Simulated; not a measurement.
Phonon calculation, with input and output: Zr2N

System: Zr2N (P4₂/mnm, 6 atoms in the cell).
Method: DFT PBEsol, scalar-relativistic, plane waves, PAW, no spin polarisation.

The structure derives from a Materials Project entry. It belongs to a series of runs on one base structure; here: zone-centre phonons at 10 GPa.

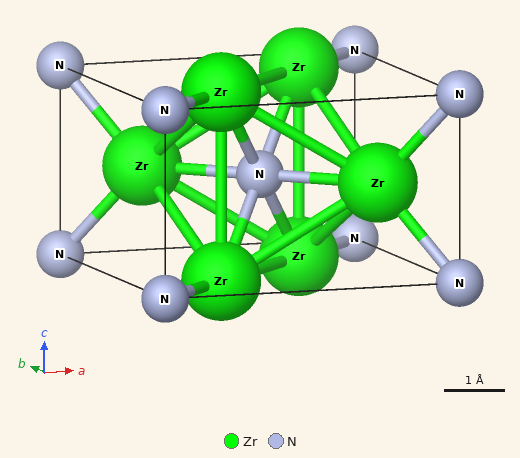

**Figure 1.** The structure as given in the input (ball-and-stick view of the cell of the calculation, seen slightly off an axis).

Summary:

| quantity | value |
| --- | --- |
| outcome | converged |
| space group (tolerance 0.01 Å) | P4₂/mnm (136) |
| electrons treated | 58 |
| free energy | −17279.7473 eV |
| Fermi energy | 16.134 eV |
| gap on the k-point mesh | none (metallic) |
| hardware | 2 threads of Intel Xeon (Granite Rapids), 32 GiB of memory available, shared host |
| wall time | 84 s (CPU time 2.7 min) |
| peak memory | 2.6 GiB |

Remarks:

Results for this metal are sensitive to the k-point mesh.

The input:
```yaml
crystal:
  lattice:
    - [5.2791163166, 0.0, 0.0]
    - [0.0, 5.2791163166, 0.0]
    - [0.0, 0.0, 3.2249375154]
  atoms:
    - { symbol: Zr, position: [0.2950223342, 0.2950223342, 0.0] }
    - { symbol: Zr, position: [0.7049776658, 0.7049776658, 0.0] }
    - { symbol: Zr, position: [0.7950223342, 0.2049776658, 0.5] }
    - { symbol: Zr, position: [0.2049776658, 0.7950223342, 0.5] }
    - { symbol: "N", position: [0.0, 0.0, 0.0] }
    - { symbol: "N", position: [0.5, 0.5, 0.5] }
basis:
  ecutwfc: 420
kpoints:
  mp_grid: { grid: [8, 8, 10] }
hamiltonian:
  xc: pbesol
scf:
  occupations: { method: fermi_dirac, width: 0.15 }
output:
  eigenvalues: true
phonons:
  method: dfpt
  eigenvectors: true
```

Command:
```bash
dft run input.yaml --threads 2 --pin off --max-ram 6144MiB --backend cpu --events-out ev --progress --plain --runs-dir out
```

Output:
```
band count auto-derived: 36 (N_el = 58.0; filled up to band 29; 35 by the electrons, moments and atoms)
zone centre: on kpoints.mp_grid the ground state, and the responses unless they are solved on pairs of k-points, stand on 204 of the mesh's 640 k-points, reduced under 2 symmetry operations, with k and −k counted as one. Each operation leaves every solved displacement unchanged or reverses it
Engine: dft, x86_64-unknown-linux-gnu
Pseudopotentials: kind: paw
Pseudopotential: Zr, paw, valence charge 12, recommended cutoff 420 eV (normal), Zr.paw
Pseudopotential: N, paw, valence charge 5, recommended cutoff 420 eV (normal), N.paw
Functional definition: PBEsol
  exchange = pbesol_x
  correlation = pbesol_c
Crystal: 6 atoms, lattice volume = 89.876 Å³
Basis set: ecut = 420 eV, 1795 PW (Γ), exchange–correlation on 72×72×48 points (8 copies of the dense FFT grid, shifted against one another)
Bands: 36, of which v1, the nominal top of the filled ones, is band 29 counted from 1 (28 counted from 0)
Symmetry: 16 space group operations
k-points: 204 of 640 (irreducible under 2 space group operations, time reversal used)
Non-local potential: Zr, projectors of the file, l = 0: 3, l = 1: 2, l = 2: 2, l = 3: 2
Non-local potential: N, projectors of the file, l = 0: 2, l = 1: 2, l = 2: 1
PAW form: soft (Blöchl's): semilocal exchange-correlation on the pseudo side does not see the compensation charge
PAW frozen core: Zr, regenerated for the run's functional, and the local potential with it (the file was generated under x = pbe(κ = 0.804, μ = 0.2195149727645171), c = pbe(β = 0.06672455060314922))
PAW frozen core: N, regenerated for the run's functional, and the local potential with it (the file was generated under x = pbe(κ = 0.804, μ = 0.2195149727645171), c = pbe(β = 0.06672455060314922))
PAW one-centre angular grid: Zr, 590 points (default); XC on 64 Gauss nodes
PAW one-centre angular grid: N, 110 points (default); XC on 64 Gauss nodes
Initial density: superposition of atomic densities (neutral atoms: chi_scale 0, normalization atom), corrected by the library's trained network
Initial wavefunctions: pseudopotential atomic-orbital guess
Functional: x = pbesol(κ = 0.804, μ = 0.12345679012345678), c = pbesol(β = 0.046)
SCF iter   1: F=—  HF=-17279.753266 eV  |F-HF|=—  |Δ(HF+E_count)|=         —  Δρ=6.82e-3  dr2=2.34e-2  ethr=1.77e-3  ⟨swp⟩=4.3  Hψ=27603  notcnv=0
preconditioner: auto → Kerker (q_TF=auto, 2.536 Å⁻¹)  [metal: Δε(μ)=0.035 eV  Ē_g=17.433 eV  σ=0.150 eV  W_gap=0.06  n_scr=22 (ndim 8)  ℏωp=27.7 eV  f_vac=0.000  D(μ)=3.02/eV (n_scr^D=22)]
SCF iter   2: F=—  HF=-17279.748672 eV  |F-HF|=—  |Δ(HF+E_count)|=   4.59e-3  Δρ=4.10e-3  dr2=8.78e-3  ethr=4.03e-5  ⟨swp⟩=1.1  Hψ=9112  notcnv=0
SCF iter   3: F=—  HF=-17279.747301 eV  |F-HF|=—  |Δ(HF+E_count)|=   1.37e-3  Δρ=4.78e-4  dr2=1.72e-4  ethr=1.51e-5  ⟨swp⟩=2.9  Hψ=12924  notcnv=0
SCF iter   4: F=—  HF=-17279.747289 eV  |F-HF|=—  |Δ(HF+E_count)|=   1.27e-5  Δρ=2.24e-4  dr2=4.94e-5  ethr=2.97e-7  ⟨swp⟩=2.0  Hψ=9810  notcnv=0
SCF iter   5: F=—  HF=-17279.747280 eV  |F-HF|=—  |Δ(HF+E_count)|=   8.55e-6  Δρ=5.25e-5  dr2=2.02e-6  ethr=8.52e-8  ⟨swp⟩=2.0  Hψ=9583  notcnv=0
SCF iter   6: F=—  HF=-17279.747280 eV  |F-HF|=—  |Δ(HF+E_count)|=   5.92e-7  Δρ=1.04e-5  dr2=1.36e-7  ethr=3.48e-9  ⟨swp⟩=2.2  Hψ=10990  notcnv=0
SCF iter   7: F=—  HF=-17279.747280 eV  |F-HF|=—  |Δ(HF+E_count)|=   3.35e-8  Δρ=2.75e-6  dr2=7.56e-9  ethr=2.34e-10  ⟨swp⟩=2.0  Hψ=9644  notcnv=0
SCF iter   8: F=—  HF=-17279.747280 eV  |F-HF|=—  |Δ(HF+E_count)|=   1.54e-9  Δρ=5.44e-7  dr2=4.28e-10  ethr=1.30e-11  ⟨swp⟩=2.3  Hψ=10962  notcnv=0
SCF iter   9: F=-17279.747280 eV  HF=-17279.747280 eV  |F-HF|=3.64e-12  |Δ(HF+E_count)|=  1.20e-10  Δρ=9.49e-8  dr2=6.16e-12  ethr=1.00e-12  ⟨swp⟩=4.4  Hψ=35761  notcnv=0
SCF 1 converged in 9 iterations: F = -17279.747280 eV  dr2 = 6.16e-12
  greatest PAW one-centre occupation: 0.996 electrons in one spin orbital (limit 2), on the Zr atom at site 3 (counted from 0), in its partial waves of l = 0
DFPT response loops at Γ: preconditioner auto → Kerker (q_TF=auto, 2.536 Å⁻¹) (partly filled bands, converged f_vac=0.000); β = 1.00, the filter's whole step (`scf.mixing.beta` (0.50) is not read by the response loops under this deck's `scf.mixing.preconditioner`; to damp them name `kerker` or `kerker_dos`, under which they read `scf.mixing.beta`, and type it under 1.00, their step now; both keys bind the ground state too); Broyden in place of MSR1
SCF converged after 9 iterations
Free energy (F): -17279.747280 eV
Harris-Foulkes:  -17279.747280 eV  (|F-HF|=3.64e-12)
Internal energy: -17279.519907 eV  (E = F + TS)
E sigma→0 (E₀):  -17279.633593 eV
Entropy (-TS):   -0.227373 eV (-37.895 meV/atom)
Fermi energy:    16.134456 eV
--- Per-component energies (eV) ---
  E_band       = -214.797936
  E_kinetic    = 1613.407731
  E_local      = -2591.482035  (includes V_loc(G=0)·N_el)
  E_nonlocal   = 414.100767
  E_hartree    = 819.044115
  E_xc         = -769.640387
  E_vxc        = -925.045171  (∫ρ·V_xc dr)
  E_paw        = -11844.877529  (= ΣΔE_a)
  E_vpaw       = -363.867798  (= ΣTr[D̂ρ^β])
  E_aug_tail   = 0.000282  (compensation charges beyond the density's cutoff)
  E_ewald      = -4920.791932
  E_core_change = 0.719079  (= ΣΔE_core)
  E_smearing   = -0.227373  (= −TS)
  E_closure    = 0.000000  (closes the sum)
  Σ components = -17279.747280   (vs F -17279.747280, Δ=0.00e0)
--- Band table (eV; the first three rows and the last of 204) ---
  k-point 0: bands = ["-32.2941", "-32.1019", "-32.1019", "-32.0178", "-11.5170", "-10.7412", "-10.6432", "-10.6432", "-10.3389", "-10.0881", "-9.9955", "-9.9955", "-9.8253", "-9.8099", "-9.8099", "-9.7564", "0.5734", "2.4735", "9.9596", "9.9596", "10.6447", "11.8819", "11.8819", "12.1397", "12.7669", "13.9840", "16.6180", "16.6300", "16.8388", "17.1889", "17.1889", "17.5078", "17.5365", "17.5365", "18.6063", "19.2029"]
  k-point 1: bands = ["-32.2828", "-32.0972", "-32.0972", "-32.0197", "-11.4809", "-10.7134", "-10.6180", "-10.6180", "-10.3832", "-10.1136", "-10.0555", "-10.0555", "-9.9056", "-9.8217", "-9.8217", "-9.7759", "0.6480", "2.4483", "10.1280", "10.1280", "10.5084", "11.8894", "11.8894", "12.3713", "12.6395", "14.1439", "16.3200", "16.3458", "16.3458", "16.4277", "17.0550", "17.7402", "18.2926", "18.2926", "18.7554", "19.0889"]
  k-point 2: bands = ["-32.2510", "-32.0850", "-32.0850", "-32.0267", "-11.3795", "-10.6337", "-10.5461", "-10.5461", "-10.4895", "-10.2165", "-10.2060", "-10.2060", "-10.0877", "-9.8623", "-9.8623", "-9.8342", "0.8431", "2.3586", "10.3111", "10.5516", "10.5516", "11.8973", "11.8973", "12.3097", "12.9033", "14.5723", "15.5189", "15.5189", "15.8082", "15.9757", "17.4154", "18.3937", "18.8103", "18.8103", "18.9735", "18.9735"]
  k-point 203: bands = ["-32.1000", "-32.1000", "-32.0583", "-32.0583", "-11.2630", "-11.2630", "-10.8832", "-10.8832", "-10.1716", "-10.1716", "-10.1208", "-10.1208", "-10.1016", "-10.1016", "-9.9248", "-9.9248", "1.5359", "1.5359", "11.1044", "11.1044", "11.1523", "11.1523", "11.3478", "11.3478", "14.4352", "14.4352", "15.0537", "15.0537", "15.9753", "15.9753", "17.4151", "17.4151", "18.9683", "18.9683", "20.2989", "20.2989"]
--- Phonons (Γ-DFPT): 4 representative perturbations + reference, on 204 of 640 k-points (Σ response iterations 12) ---
  k mesh reduced under 2 symmetry operations, with k and −k counted as one. Each operation leaves every solved displacement unchanged or reverses it
  ASR residual: 6.344e-4 → 0.000e0 eV/Å²; symmetrization residual: 1.183e-6 eV/Å²
  ASR residual per site (eV/Å²): 6.34e-4 6.34e-4 6.34e-4 6.34e-4 1.35e-4 1.35e-4
  Γ frequencies (cm⁻¹): 0.00 0.00 0.00 38.26 188.21 188.21 213.85 214.48 224.83 224.83 226.02 305.28 499.16 499.16 560.89 583.12 583.12 585.77
  non-analytic LO–TO correction: not included (Born effective charges unavailable; polar crystals: no LO–TO splitting at Γ)
```

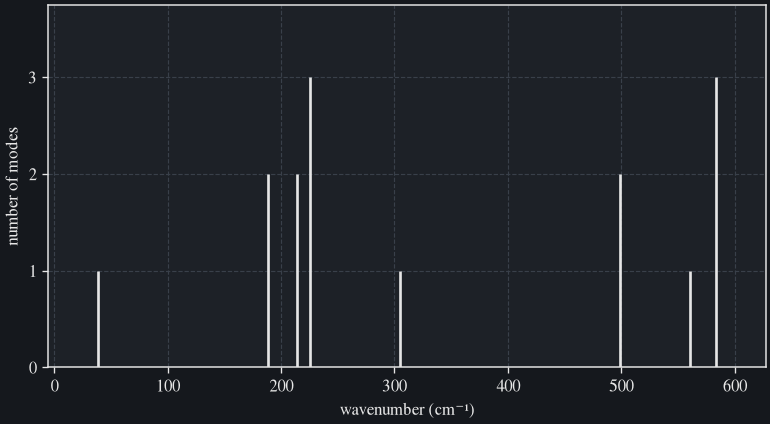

**Figure 2.** Optical phonons at the zone centre (no LO–TO term); neighbouring modes closer than 3 cm⁻¹ are counted in one stick. 15 modes from 38 to 586 cm⁻¹, none imaginary.
